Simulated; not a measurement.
# Preparing HfP2O7 (P-1) as a host crystal

Before any defect goes in: HfP2O7 (P-1) at rest, and how it screens a charge.

Method: plane-wave PAW DFT, PBEsol; relaxation of the host's cell and atoms; PAW set soft_1, in the first sound run; inputs show where later runs differ.

**1. Set-up**

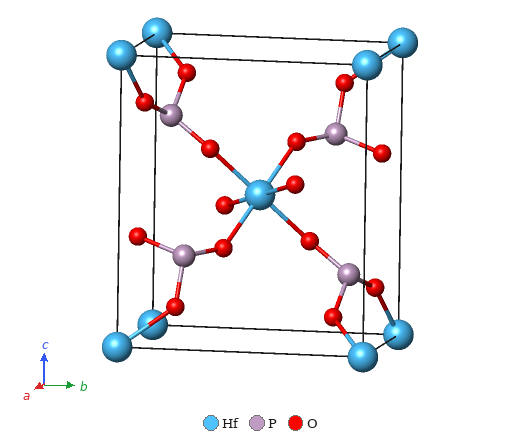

The cell as given, slightly off an axis (hafnium blue, phosphorus pink, oxygen red). Bonds to atoms that aren't drawn are left out. Some periodic images of atoms are drawn too.

**2. Host cell relaxation**

Lattice and positions are set free, within the symmetry that the program keeps.

Contents of cell/input.yaml:

```yaml
crystal:
  lattice:
    - [5.0235604, 0.0, 0.0]
    - [-1.9051679, 6.8351544, 0.0]
    - [-0.6235441, -0.4337511, 8.379225]
  atoms:
    - { symbol: Hf, position: [0.0, 0.0, 0.0] }
    - { symbol: Hf, position: [0.5, 0.5, 0.5] }
    - { symbol: P, position: [0.49853752, 0.13400687, 0.76020205] }
    - { symbol: P, position: [0.12589597, 0.75180917, 0.68865857] }
    - { symbol: P, position: [0.87410403, 0.24819083, 0.31134143] }
    - { symbol: P, position: [0.50146248, 0.86599313, 0.23979795] }
    - { symbol: O, position: [0.33089003, 0.17089641, 0.89451551] }
    - { symbol: O, position: [0.05279431, 0.77319693, 0.85865085] }
    - { symbol: O, position: [0.7412963, 0.06069028, 0.82061534] }
    - { symbol: O, position: [0.31163447, 0.6182001, 0.67170226] }
    - { symbol: O, position: [0.58506506, 0.30693634, 0.6582254] }
    - { symbol: O, position: [0.2980955, 0.96493038, 0.64273068] }
    - { symbol: O, position: [0.87297335, 0.69582842, 0.57082159] }
    - { symbol: O, position: [0.12702665, 0.30417158, 0.42917841] }
    - { symbol: O, position: [0.7019045, 0.03506962, 0.35726932] }
    - { symbol: O, position: [0.41493494, 0.69306366, 0.3417746] }
    - { symbol: O, position: [0.68836553, 0.3817999, 0.32829774] }
    - { symbol: O, position: [0.2587037, 0.93930972, 0.17938466] }
    - { symbol: O, position: [0.94720569, 0.22680307, 0.14134915] }
    - { symbol: O, position: [0.66910997, 0.82910359, 0.10548449] }
basis:
  ecutwfc: 420
  xc_grid: 2
hamiltonian:
  xc: pbesol
  pseudopotentials: { kind: paw, paw: { folder: soft_1 }, xc_functional: pbe }
kpoints:
  mp_grid: { grid: [6, 4, 4] }
scf:
  occupations: { method: fixed }
  max_iter: 100
relax:
  f_tol: 0.005
  max_steps: 60
  cell: {}
output:
  forces: true
  stress: true
checkpoint:
  write: "../cell.run"
  compress: false
  write_wavefunctions: false
  write_every: 100000
```

On the command line:

```
dft run input.yaml --threads 8 --pin off --max-ram 15073MiB --backend cpu --events-out ev --progress --plain --runs-dir out
```

Numbers of over 12 decimals in the logs are rounded to 6 here.

Output:

```text
[... repeated set-up lines and file paths are left out, and long positions are rounded to six places ...]
Engine: dft, x86_64-unknown-linux-gnu
Pseudopotentials: kind: paw
Pseudopotential: Hf, paw, valence charge 26, recommended cutoff 420 eV (normal), soft_1/Hf.paw
Pseudopotential: P, paw, valence charge 5, recommended cutoff 420 eV (normal), soft_1/P.paw
Pseudopotential: O, paw, valence charge 6, recommended cutoff 420 eV (normal), soft_1/O.paw
Functional definition: PBEsol
  exchange = pbesol_x
  correlation = pbesol_c
Crystal: 20 atoms, lattice volume = 287.716 Å³
Basis set: ecut = 420 eV, 5635 PW (Γ), exchange–correlation on 72×96×120 points (8 copies of the dense FFT grid, shifted against one another)
Bands: 98, of which v1, the nominal top of the filled ones, is band 78 counted from 1 (77 counted from 0)
Symmetry: 2 space group operations
Space group: P-1 (ITA 2), of the structure as read, at distance tolerance 6.6e-5 Å
k-points: 52 of 96
Non-local potential: Hf, projectors of the file, l = 0: 3, l = 1: 2, l = 2: 2, l = 3: 3
Non-local potential: P, projectors of the file, l = 0: 2, l = 1: 2, l = 2: 1
Non-local potential: O, projectors of the file, l = 0: 2, l = 1: 2, l = 2: 1
PAW form: soft (Blöchl's): semilocal exchange-correlation on the pseudo side does not see the compensation charge
PAW frozen core: Hf, regenerated for the run's functional, and the local potential with it (the file was generated under x = pbe(κ = 0.804, μ = 0.219515), c = pbe(β = 0.066725))
PAW frozen core: P, regenerated for the run's functional, and the local potential with it (the file was generated under x = pbe(κ = 0.804, μ = 0.219515), c = pbe(β = 0.066725))
PAW frozen core: O, regenerated for the run's functional, and the local potential with it (the file was generated under x = pbe(κ = 0.804, μ = 0.219515), c = pbe(β = 0.066725))
PAW one-centre angular grid: Hf, 590 points (default); XC on 64 Gauss nodes
PAW one-centre angular grid: P, 110 points (default); XC on 64 Gauss nodes
PAW one-centre angular grid: O, 110 points (default); XC on 64 Gauss nodes
Initial density: superposition of atomic densities (chi_scale 0.1, normalization cell, long waves kept (reshape's long-wave potential 0.20 eV rms))
Initial wavefunctions: pseudopotential atomic-orbital guess
Functional: x = pbesol(κ = 0.804, μ = 0.123457), c = pbesol(β = 0.046)
SCF iter   1: F=—  HF=-42050.012834 eV  |F-HF|=—  |Δ(HF+E_count)|=         —  Δρ=1.16e-1  dr2=8.00e1  ethr=3.10e-3  ⟨swp⟩=5.0  Hψ=17908  notcnv=0  defer=877
preconditioner: auto → Resta (q_TF=auto, 2.464 Å⁻¹)  ε∞=3.3  [insulator: Δε(μ)=1.464 eV  Ē_g=17.037 eV  n_scr=66 (ndim 8)  ℏωp=25.9 eV  f_vac=0.185  ε∞_Penn≈3.3]
SCF iter   2: F=—  HF=-42030.335011 eV  |F-HF|=—  |Δ(HF+E_count)|=    1.97e1  Δρ=4.43e-2  dr2=5.26e0  ethr=3.10e-3  ⟨swp⟩=5.0  Hψ=13535  notcnv=0  defer=816
SCF iter   3: F=—  HF=-42028.414165 eV  |F-HF|=—  |Δ(HF+E_count)|=    1.92e0  Δρ=2.54e-2  dr2=1.26e0  ethr=3.10e-3  ⟨swp⟩=2.1  Hψ=8637  notcnv=0  defer=692
automatic band count: iteration 3 solves 96 bands in place of 98: the levels show a gap, and the empty bands left out lie too high to hold charge; the band table lists the bands solved (type scf.n_extra_bands for more)
SCF iter   4: F=—  HF=-42028.024057 eV  |F-HF|=—  |Δ(HF+E_count)|=   3.90e-1  Δρ=1.10e-2  dr2=2.45e-1  ethr=8.07e-4  ⟨swp⟩=3.7  Hψ=8960  notcnv=0  defer=796
SCF iter   5: F=—  HF=-42028.102536 eV  |F-HF|=—  |Δ(HF+E_count)|=   7.85e-2  Δρ=3.33e-3  dr2=3.34e-2  ethr=1.57e-4  ⟨swp⟩=3.1  Hψ=8680  notcnv=0  defer=830
SCF iter   6: F=—  HF=-42028.102767 eV  |F-HF|=—  |Δ(HF+E_count)|=   2.32e-4  Δρ=2.15e-3  dr2=9.29e-3  ethr=2.14e-5  ⟨swp⟩=3.0  Hψ=8814  notcnv=0  defer=830
SCF iter   7: F=—  HF=-42028.101895 eV  |F-HF|=—  |Δ(HF+E_count)|=   8.73e-4  Δρ=4.13e-4  dr2=7.81e-4  ethr=5.95e-6  ⟨swp⟩=3.0  Hψ=9080  notcnv=0  defer=825
SCF iter   8: F=—  HF=-42028.103384 eV  |F-HF|=—  |Δ(HF+E_count)|=   1.49e-3  Δρ=2.95e-4  dr2=2.09e-4  ethr=5.01e-7  ⟨swp⟩=2.8  Hψ=8901  notcnv=0  defer=815
SCF iter   9: F=—  HF=-42028.103440 eV  |F-HF|=—  |Δ(HF+E_count)|=   5.55e-5  Δρ=1.23e-4  dr2=4.21e-5  ethr=1.34e-7  ⟨swp⟩=2.8  Hψ=8077  notcnv=0  defer=794
SCF iter  10: F=—  HF=-42028.103580 eV  |F-HF|=—  |Δ(HF+E_count)|=   1.40e-4  Δρ=2.75e-5  dr2=3.60e-6  ethr=2.70e-8  ⟨swp⟩=2.8  Hψ=7926  notcnv=0  defer=801
SCF iter  11: F=—  HF=-42028.103584 eV  |F-HF|=—  |Δ(HF+E_count)|=   4.64e-6  Δρ=1.31e-5  dr2=5.73e-7  ethr=2.31e-9  ⟨swp⟩=2.7  Hψ=8524  notcnv=0  defer=801
SCF iter  12: F=—  HF=-42028.103585 eV  |F-HF|=—  |Δ(HF+E_count)|=   4.32e-7  Δρ=7.13e-6  dr2=1.62e-7  ethr=6.41e-11  ⟨swp⟩=6.2  Hψ=20566  notcnv=0
SCF iter  13: F=-42028.103585 eV  HF=-42028.103585 eV  |F-HF|=2.68e-8  |Δ(HF+E_count)|=   8.09e-8  Δρ=2.31e-6  dr2=1.83e-8  ethr=6.41e-11  ⟨swp⟩=5.0  Hψ=18081  notcnv=0
SCF 1 converged in 13 iterations: F = -42028.103585 eV  dr2 = 1.83e-8
  greatest PAW one-centre occupation: 0.999 electrons in one spin orbital (limit 2), on the Hf atom at site 1 (counted from 0), in its partial waves of l = 0
relax step   1: F+E_penalty+E_count = -42028.10358489 eV  Δ(F+E_penalty+E_count) = +0.000e0 eV  max|allowed force component| = 4.952e-1 eV/Å  Δτ_max = 0.0000 Å  P = +3.622 GPa  Ω = 287.716 Å³  (13 SCF iters, dr2 threshold 1.00e-7 eV, accepted)
[... the SCF cycles and remarks between the steps are left out from here to the last step ...]
relax step   2: F+E_penalty+E_count = -42028.14555746 eV  Δ(F+E_penalty+E_count) = -4.197e-2 eV  max|allowed force component| = 3.282e-1 eV/Å  Δτ_max = 0.0118 Å  P = +1.279 GPa  Ω = 291.916 Å³  energy of the carried Pulay correction = -9.866e-3 eV  (7 SCF iters, dr2 threshold 2.00e-6 eV, accepted)
relax step   3: F+E_penalty+E_count = -42028.16036179 eV  Δ(F+E_penalty+E_count) = -1.480e-2 eV  max|allowed force component| = 1.191e-1 eV/Å  Δτ_max = 0.0100 Å  P = +0.042 GPa  Ω = 293.190 Å³  energy of the carried Pulay correction = -1.283e-2 eV  (6 SCF iters, dr2 threshold 2.00e-6 eV, accepted)
relax step   4: F+E_penalty+E_count = -42028.16097790 eV  Δ(F+E_penalty+E_count) = -6.161e-4 eV  max|allowed force component| = 7.159e-2 eV/Å  Δτ_max = 0.0035 Å  P = -0.032 GPa  Ω = 293.215 Å³  energy of the carried Pulay correction = -1.289e-2 eV  (4 SCF iters, dr2 threshold 8.87e-7 eV, accepted)
relax step   5: F+E_penalty+E_count = -42028.16165779 eV  Δ(F+E_penalty+E_count) = -6.799e-4 eV  max|allowed force component| = 1.332e-2 eV/Å  Δτ_max = 0.0060 Å  P = -0.045 GPa  Ω = 293.175 Å³  energy of the carried Pulay correction = -1.280e-2 eV  (5 SCF iters, dr2 threshold 3.20e-7 eV, accepted)
relax step   6: F+E_penalty+E_count = -42028.16181299 eV  Δ(F+E_penalty+E_count) = -1.552e-4 eV  max|allowed force component| = 1.516e-2 eV/Å  Δτ_max = 0.0070 Å  P = -0.022 GPa  Ω = 293.130 Å³  energy of the carried Pulay correction = -1.269e-2 eV  (6 SCF iters, dr2 threshold 1.11e-8 eV, accepted)
relax step   7: F+E_penalty+E_count = -42028.16183716 eV  Δ(F+E_penalty+E_count) = -2.417e-5 eV  max|allowed force component| = 7.685e-3 eV/Å  Δτ_max = 0.0041 Å  P = -0.006 GPa  Ω = 293.169 Å³  energy of the carried Pulay correction = -1.278e-2 eV  (6 SCF iters, dr2 threshold 1.44e-8 eV, accepted)
relax step   8: F+E_penalty+E_count = -42028.16188248 eV  Δ(F+E_penalty+E_count) = -4.532e-5 eV  max|allowed force component| = 1.090e-2 eV/Å  Δτ_max = 0.0065 Å  P = -0.000 GPa  Ω = 293.184 Å³  energy of the carried Pulay correction = -1.282e-2 eV  (7 SCF iters, dr2 threshold 3.69e-9 eV, accepted)
relax step   9: F+E_penalty+E_count = -42028.16181174 eV  Δ(F+E_penalty+E_count) = +7.074e-5 eV  max|allowed force component| = 6.174e-3 eV/Å  Δτ_max = 0.0092 Å  P = -0.002 GPa  Ω = 293.255 Å³  energy of the carried Pulay correction = -1.298e-2 eV  (7 SCF iters, dr2 threshold 7.43e-9 eV, accepted)
relax step  10: F+E_penalty+E_count = -42028.16180497 eV  Δ(F+E_penalty+E_count) = +6.771e-6 eV  max|allowed force component| = 1.140e-3 eV/Å  Δτ_max = 0.0017 Å  P = -0.000 GPa  Ω = 293.262 Å³  energy of the carried Pulay correction = -1.300e-2 eV  (6 SCF iters, dr2 threshold 2.38e-9 eV, accepted)
relax step  11: F+E_penalty+E_count = -42028.17657426 eV  Δ(F+E_penalty+E_count) = -1.477e-2 eV  max|allowed force component| = 1.432e-3 eV/Å  Δτ_max = 0.0000 Å  P = +0.099 GPa  Ω = 293.262 Å³  stress off target by 1.19e-1 GPa  SCF on the basis re-selected at this cell (its energy is not comparable with the rows above)  (6 SCF iters)
relax step  12: F+E_penalty+E_count = -42028.17570188 eV  Δ(F+E_penalty+E_count) = +8.724e-4 eV  max|allowed force component| = 4.440e-3 eV/Å  Δτ_max = 0.0065 Å  P = -0.003 GPa  Ω = 293.703 Å³  energy of the carried Pulay correction = -1.043e-3 eV  (7 SCF iters, dr2 threshold 3.57e-8 eV, accepted)
iter 1 solved again at ethr=5.45e-8 eV; its pass at ethr=3.10e-3 eV (dr2=8.50e-5 eV) is discarded
SCF iter   1: F=—  HF=-42028.176169 eV  |F-HF|=—  |Δ(HF+E_count)|=         —  Δρ=3.94e-5  dr2=1.43e-7  ethr=5.45e-8  ⟨swp⟩=5.6  Hψ=36525  notcnv=0  defer=936
SCF iter   2: F=—  HF=-42028.176545 eV  |F-HF|=—  |Δ(HF+E_count)|=   3.76e-4  Δρ=1.98e-5  dr2=3.78e-8  ethr=9.17e-11  ⟨swp⟩=3.6  Hψ=10228  notcnv=0  defer=935
SCF iter   3: F=—  HF=-42028.176605 eV  |F-HF|=—  |Δ(HF+E_count)|=   6.03e-5  Δρ=3.29e-6  dr2=6.20e-9  ethr=2.43e-11  ⟨swp⟩=2.7  Hψ=8056  notcnv=0  defer=935
SCF iter   4: F=—  HF=-42028.176607 eV  |F-HF|=—  |Δ(HF+E_count)|=   1.28e-6  Δρ=3.18e-7  dr2=5.11e-10  ethr=3.97e-12  ⟨swp⟩=2.8  Hψ=8494  notcnv=0  defer=935
SCF iter   5: F=—  HF=-42028.176607 eV  |F-HF|=—  |Δ(HF+E_count)|=   1.28e-9  Δρ=2.26e-7  dr2=2.33e-10  ethr=1.00e-12  ⟨swp⟩=5.5  Hψ=18580  notcnv=0
SCF iter   6: F=-42028.176607 eV  HF=-42028.176607 eV  |F-HF|=1.02e-10  |Δ(HF+E_count)|=   3.30e-9  Δρ=1.83e-7  dr2=8.52e-11  ethr=1.00e-12  ⟨swp⟩=5.0  Hψ=17892  notcnv=0
SCF 13 converged in 6 iterations: F = -42028.176607 eV  dr2 = 8.52e-11
relax step  13: F+E_penalty+E_count = -42028.17660671 eV  Δ(F+E_penalty+E_count) = -9.048e-4 eV  max|allowed force component| = 4.462e-3 eV/Å  Δτ_max = 0.0000 Å  P = -0.000 GPa  Ω = 293.703 Å³  stress off target by 1.72e-2 GPa  SCF on the basis re-selected at this cell (its energy is not comparable with the rows above)  (6 SCF iters)
basis re-selected at this cell: Δ(F+E_penalty+E_count) = -9.048e-4 eV, ΔP = +0.003 GPa vs the last step (what re-selecting the basis moved, of the pressure what is left beyond the Pulay correction that the steps carried, after the strain that the cell walked [...]
SCF converged after 6 iterations
Free energy (F): -42028.176607 eV
Harris-Foulkes:  -42028.176607 eV  (|F-HF|=1.02e-10)
Internal energy: -42028.176607 eV  (E = F + TS)
E sigma→0 (E₀):  -42028.176607 eV
Fermi energy:    2.973670 eV
--- Per-component energies (eV) ---
  E_band       = -1189.056755
  E_kinetic    = 3494.377212
  E_local      = -27767.726266  (includes V_loc(G=0)·N_el)
  E_nonlocal   = 1001.322856
  E_hartree    = 12446.269312
  E_xc         = -1811.449185
  E_vxc        = -2027.824893  (∫ρ·V_xc dr)
  E_paw        = -19536.667243  (= ΣΔE_a)
  E_vpaw       = -781.755116  (= ΣTr[D̂ρ^β])
  E_aug_tail   = 0.010934  (compensation charges beyond the density's cutoff)
  E_ewald      = -9857.494755
  E_core_change = 3.180528  (= ΣΔE_core)
  E_smearing   = -0.000000  (= −TS)
  E_closure    = -0.000000  (closes the sum)
  Σ components = -42028.176607   (vs F -42028.176607, Δ=0.00e0)
--- Forces (eV/Å), atoms counted from 1 ---
  atom   1  Hf     0.00000000     0.00000000     0.00000000
  atom   2  Hf     0.00000000     0.00000000     0.00000000
  atom   3  P      0.00038423     0.00260931    -0.00141597
  atom   4  P     -0.00051240     0.00001778     0.00446151
  atom   5  P      0.00051240    -0.00001778    -0.00446151
  atom   6  P     -0.00038423    -0.00260931     0.00141597
  atom   7  O     -0.00185234    -0.00072924     0.00143740
  atom   8  O     -0.00160771     0.00041862    -0.00093635
  atom   9  O     -0.00093765    -0.00109391     0.00091504
  atom  10  O     -0.00113296     0.00036671    -0.00159903
  atom  11  O     -0.00165557     0.00042853    -0.00101328
  atom  12  O      0.00087527    -0.00161491    -0.00155777
  atom  13  O      0.00224388     0.00011782     0.00103814
  atom  14  O     -0.00224388    -0.00011782    -0.00103814
  atom  15  O     -0.00087527     0.00161491     0.00155777
  atom  16  O      0.00165557    -0.00042853     0.00101328
  atom  17  O      0.00113296    -0.00036671     0.00159903
  atom  18  O      0.00093765     0.00109391    -0.00091504
  atom  19  O      0.00160771    -0.00041862     0.00093635
  atom  20  O      0.00185234     0.00072924    -0.00143740
  max |Σ_I F_I| component: 4.34e-19 eV/Å
--- Stress (GPa, compression-positive) ---
        0.009727       0.000274      -0.012978
        0.000273      -0.005773       0.001159
       -0.012983       0.001162      -0.005270
  P = ⅓ Tr σ = -0.0004 GPa (-0.004 kbar)
--- Relaxed structure (11 steps of the walk, 11 accepted, 2 SCFs on fresh bases) ---
  F+E_penalty+E_count = -42028.17660671 eV   max|allowed force component| = 4.462e-3 eV/Å   (the final SCF, on the basis selected at the relaxed cell)
  cell:  # Å, volume = 293.7026 Å³
    - [5.055673, 0.016872, -0.0090946]
    - [-1.894390, 6.879109, 0.00138448]
    - [-0.644156, -0.441572, 8.438475]
  atoms:
    - { symbol: Hf, position: [0, 0, 0] }
    - { symbol: Hf, position: [0.500000, 0.500000, 0.500000] }
    - { symbol: P, position: [0.492731, 0.132435, 0.760023] }
    - { symbol: P, position: [0.126175, 0.751417, 0.689095] }
    - { symbol: P, position: [0.873825, 0.248583, 0.310905] }
    - { symbol: P, position: [0.507269, 0.867565, 0.239977] }
    - { symbol: O, position: [0.323347, 0.171915, 0.892516] }
    - { symbol: O, position: [0.054911, 0.773941, 0.859339] }
    - { symbol: O, position: [0.735238, 0.058610, 0.822865] }
    - { symbol: O, position: [0.313744, 0.618012, 0.672190] }
    - { symbol: O, position: [0.580778, 0.304871, 0.657529] }
    - { symbol: O, position: [0.294359, 0.964136, 0.640934] }
    - { symbol: O, position: [0.871604, 0.693326, 0.571863] }
    - { symbol: O, position: [0.128396, 0.306674, 0.428137] }
    - { symbol: O, position: [0.705641, 0.035864, 0.359066] }
    - { symbol: O, position: [0.419222, 0.695129, 0.342471] }
    - { symbol: O, position: [0.686256, 0.381988, 0.327810] }
    - { symbol: O, position: [0.264762, 0.941390, 0.177135] }
    - { symbol: O, position: [0.945089, 0.226059, 0.140661] }
    - { symbol: O, position: [0.676653, 0.828085, 0.107484] }
```

Wall time 98 s (8 threads of AMD EPYC 7B13 (Zen 3), shared host); peak memory 2.1 GiB; 13 min of CPU time.

Step by step:

| step | energy less that of the first step (eV) | largest force component (eV/Å) | pressure (GPa) | volume (Å³) |
| --- | --- | --- | --- | --- |
| 1 | 0.0000 | 0.4952 | 3.62 | 287.72 |
| 2 | -0.0420 | 0.3282 | 1.28 | 291.92 |
| 3 | -0.0568 | 0.1191 | 0.04 | 293.19 |
| 4 | -0.0574 | 0.0716 | -0.03 | 293.21 |
| 5 | -0.0581 | 0.0133 | -0.04 | 293.18 |
| 6 | -0.0582 | 0.0152 | -0.02 | 293.13 |
| 7 | -0.0583 | 0.0077 | -0.01 | 293.17 |
| 8 | -0.0583 | 0.0109 | 0.00 | 293.18 |
| 9 | -0.0582 | 0.0062 | 0.00 | 293.25 |
| 10 | -0.0582 | 0.0011 | 0.00 | 293.26 |
| 11 | -0.0730 | 0.0014 | 0.10 | 293.26 |
| 12 | -0.0721 | 0.0044 | 0.00 | 293.70 |
| 13* | -0.0730 | 0.0045 | 0.00 | 293.70 |

Relaxation steps marked * repeat the geometry before them on a plane-wave basis chosen anew for their cell, so energy and pressure can jump there. The log counts 2 steps on a newly chosen plane-wave basis, not all of them marked here; energy and pressure can jump at such steps.

The run keeps the 2 symmetry operations that it works with, so distortions that break them were not tested.

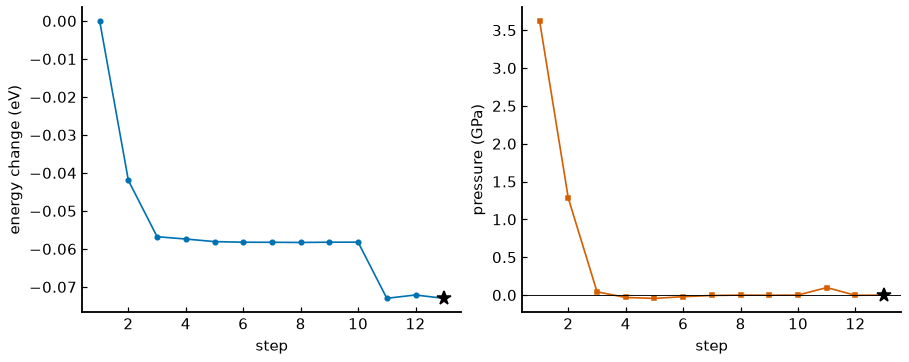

Energy and pressure along the relaxation. Stars mark steps on a basis chosen anew.

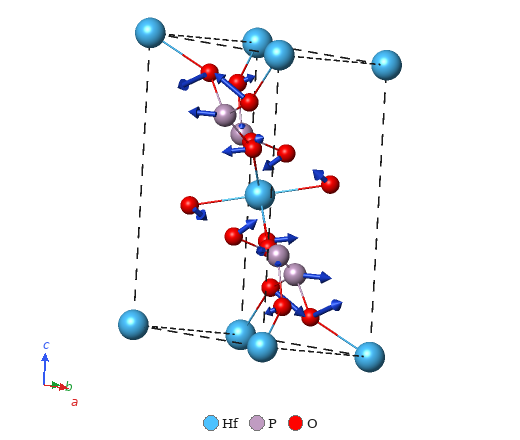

Displacements in the relaxation, exaggerated, measured against the changing cell; the longest in the cell stands for 0.04 Å. Bonds to atoms that aren't drawn are left out. Some periodic images of atoms are drawn too.

| cell as run | before | after | change |
| --- | --- | --- | --- |
| a (Å) | 5.024 | 5.056 | +0.6 % |
| b (Å) | 7.096 | 7.135 | +0.6 % |
| c (Å) | 8.414 | 8.475 | +0.7 % |
| β (°) | 94.25 | 94.47 | +0.2 % |
| γ (°) | 105.57 | 105.21 | -0.3 % |
| volume (Å³/atom) | 14.39 | 14.69 | +2.1 % |

The atoms that moved most (Å, as changes of fractional coordinates times the final cell):

| atom | dx | dy | dz | length |
| --- | --- | --- | --- | --- |
| O7 | -0.039 | 0.008 | -0.017 | 0.043 |
| O20 | 0.039 | -0.008 | 0.017 | 0.043 |
| O9 | -0.028 | -0.015 | 0.019 | 0.037 |
| O18 | 0.028 | 0.015 | -0.019 | 0.037 |
| P3 | -0.026 | -0.011 | -0.001 | 0.028 |
| P6 | 0.026 | 0.011 | 0.001 | 0.028 |
| O16 | 0.017 | 0.014 | 0.006 | 0.023 |
| O11 | -0.017 | -0.014 | -0.006 | 0.023 |

Numbers from this step:

* pressure: -4.39e-4 GPa

The relaxation ends with a largest force component of 0.0045 eV/Å and a pressure of 0.00 GPa.

[end of part 1 of 4]

[Logs are printed without paths, hosts, clocks, repeated set-up lines and the standing remarks that a program may print on its own settings, such as how far it seeks lower states.]

[Hosts, paths, dates, database ids (printed as entryN), source tags and the programs' standing remarks are cut or masked in the printed files.]

[Runs of the host that timed out are not shown.]

[For some hosts the program warned that the k-mesh of the response run may be too coarse for force constants and the static dielectric constant; such warnings are not always shown.]
